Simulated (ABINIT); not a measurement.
# Band structure of LiHF₂

LiHF₂ in the trigonal space group R3̄m; a = 2.934 Å and c = 13.100 Å. The plot shows bands calculated in ABINIT with the LDA functional (a plane-wave cutoff of 980 eV). Dots are the computed points. Zero is the top of the valence band.

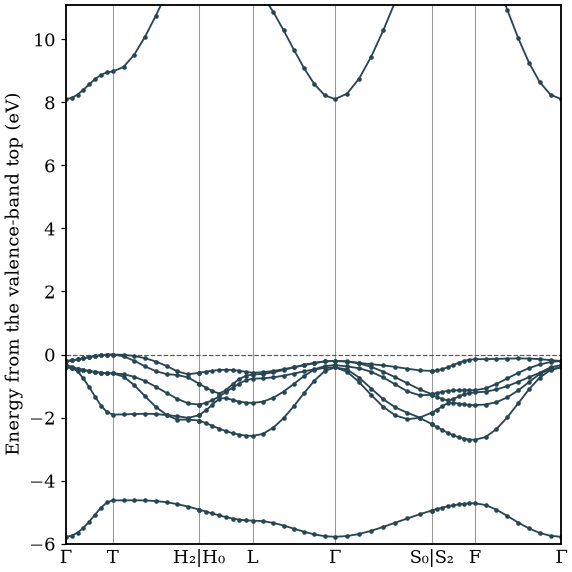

Along this path the valence-band top lies at T and the conduction-band bottom at Γ. The gap between them is 8.10 eV and indirect; the smallest vertical gap is 8.31 eV, at Γ. The top valence bands (5 of them) reach down to −2.7 eV. A gap of 1.9 eV parts them from the next set. Gaps from LDA tend to fall short of measured ones, often by a third or more. The run says nothing on whether this crystal structure is the stable one.

| point | highest filled (eV) | lowest empty (eV) | difference (eV) |
| --- | --- | --- | --- |
| Γ | −0.20 | 8.10 | 8.31 |
| T | 0.00 | 8.98 | 8.98 |
| H₂ | −0.58 | 13.84 | 14.41 |
| H₀ | −0.58 | 13.84 | 14.41 |
| L | −0.58 | 11.57 | 12.15 |
| S₀ | −0.52 | 14.04 | 14.56 |
| S₂ | −0.52 | 14.04 | 14.56 |
| F | −0.15 | 13.45 | 13.59 |

Some of these levels lie outside the frame of the plot.

Measured cost of this study's runs, whether or not they are used above (ABINIT, LDA, LiHF2, 4 atoms, cutoff 36 Ha), all on 1 thread of Arm Neoverse N1, shared host:

| run | k-mesh | wall time |
| --- | --- | --- |
| SCF | 8×8×8 | 2.9 min |
| bands | – | 66 s |

Each time is that of one step. Some steps read the files of earlier runs, which need not all be listed here.
